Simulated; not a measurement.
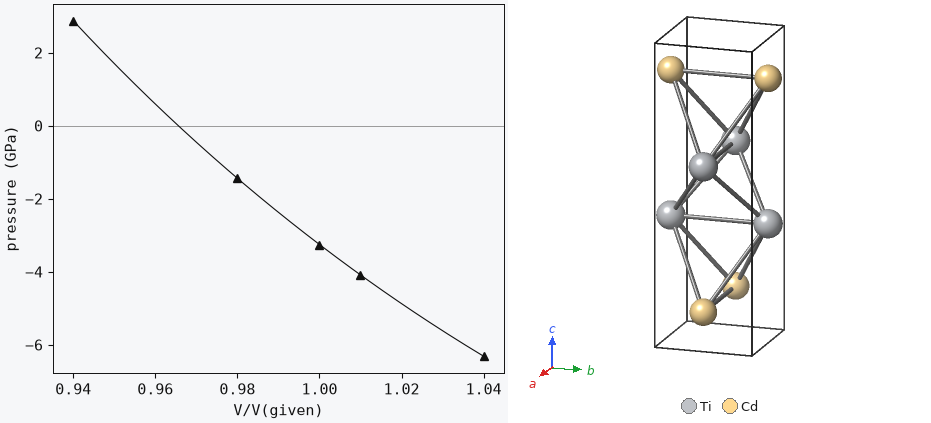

The plot gives the computed pressure against V/V(given) for TiCd, space group P4/nmm (No. 129). The conventional cell is drawn beside the plot.

The given structure:
```
CELL_PARAMETERS angstrom
2.90400 0.00000 0.00000
0.00000 2.90400 0.00000
0.00000 0.00000 8.95400
ATOMIC_POSITIONS crystal
Ti 0.00000 0.50000 0.60800
Ti 0.50000 0.00000 0.39200
Cd 0.00000 0.50000 0.13000
Cd 0.50000 0.00000 0.87000
```

How it was computed, with an electronic-structure code: periodic Kohn-Sham DFT of a crystal at fixed atoms, scaled to the stated factor times the given cell; pressure positive in compression. Level: PBEsol.

```
       setting             value
        method  all-electron PAW
    relativity            scalar
        k mesh           11×11×4
   occupations       Fermi–Dirac
smearing width           0.08 eV
       nucleus          Gaussian
```

V(given) is 18.88 Å³/atom.

From this curve and the settings, what does the calculation give for the largest field gradient Vzz at the same points?

The largest field gradient Vzz rises from −4.825 1e21 V/m² at V/V(given) 0.94 to −4.293 1e21 V/m² at 1.04.

```csv
V/V(given),largest field gradient Vzz (1e21 V/m²)
0.94,-4.825
0.98,-4.597
1.00,-4.491
1.01,-4.440
1.04,-4.293
```

Keep in mind: field gradient without spin-orbit coupling on heavy atoms; no gap: field gradients move with the k mesh; shape and atomic fractions are frozen while scaling, which makes layered, chain and framework solids too stiff.

Time and hardware: 5 timed runs behind this (inputs of 4 atoms) took 11 to 20 s of wall time each (median 11 s), on one thread of Intel Xeon 6975P-C (Granite Rapids). Launch command: `dft run input.yaml --threads 1 --pin off --max-ram 4096MiB --backend cpu --events-out ev --progress --plain --runs-dir out`. The hosts were shared with other jobs. The program was a development build.
